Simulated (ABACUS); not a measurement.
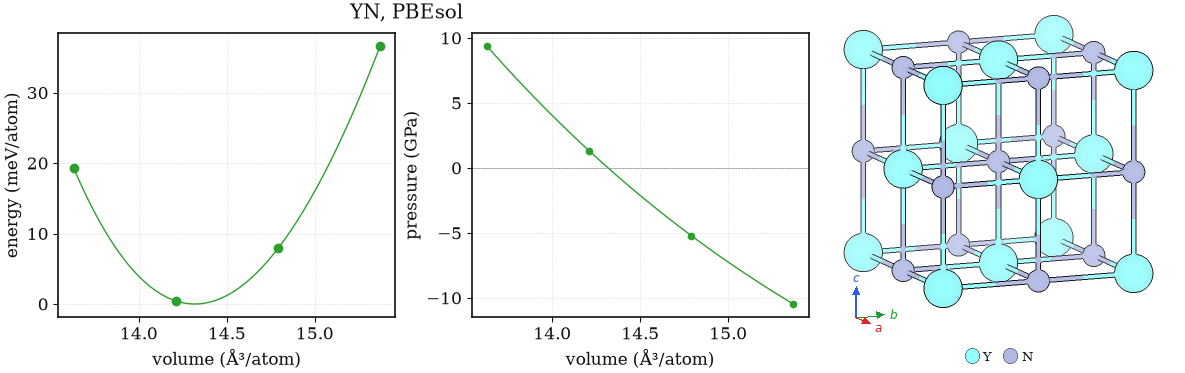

Plotted: energy and pressure against volume for YN, space group Fm-3m (No. 225). The conventional cell is drawn beside the plot.

The given structure:
```
Y N
1.0
     0.00000    2.43850    2.43850
     2.43850    0.00000    2.43850
     2.43850    2.43850    0.00000
Y N
1 1
Direct
  0.00000 0.00000 0.00000
  0.50000 0.50000 0.50000
```

Calculation (ABACUS 3.10.1): DFT in plane waves or numerical atomic orbitals with pseudopotentials, no spin polarisation; energies at scaled volumes of the given cell, shape and fractions fixed, counted from the fit's minimum, third-order Birch-Murnaghan fit. Level: PBEsol.

- k mesh: 7×7×7
- occupations: Fermi–Dirac
- smearing width: 0.05 eV
- potentials: PseudoDojo NC SR 0.4.1 PBEsol standard
- wave cutoff: 1143 eV
- density cutoff: 4572 eV
- program settings: basis pw

**How stiff is the solid, and where is its volume at rest?**

A third-order Birch–Murnaghan fit gives V0 = 14.32 Å³/atom, B0 = 172 GPa and B′ = 4.2.

**How does the pressure vary with volume?**

It falls from 9.35 GPa at volume 13.63 Å³/atom to −10.47 GPa at 15.37 Å³/atom, and changes sign near 14.33 Å³/atom.

Timing: 5 timed runs behind this (PBEsol equation of state; inputs of 2 atoms) took 5.5 to 23 s of wall time each (median 6 s), on 4 MPI ranks of AMD EPYC 7R43 (Zen 3). Launch command: `OMP_NUM_THREADS=1 mpirun -np 4 abacus > log`. The hosts were shared, so the times are rough.
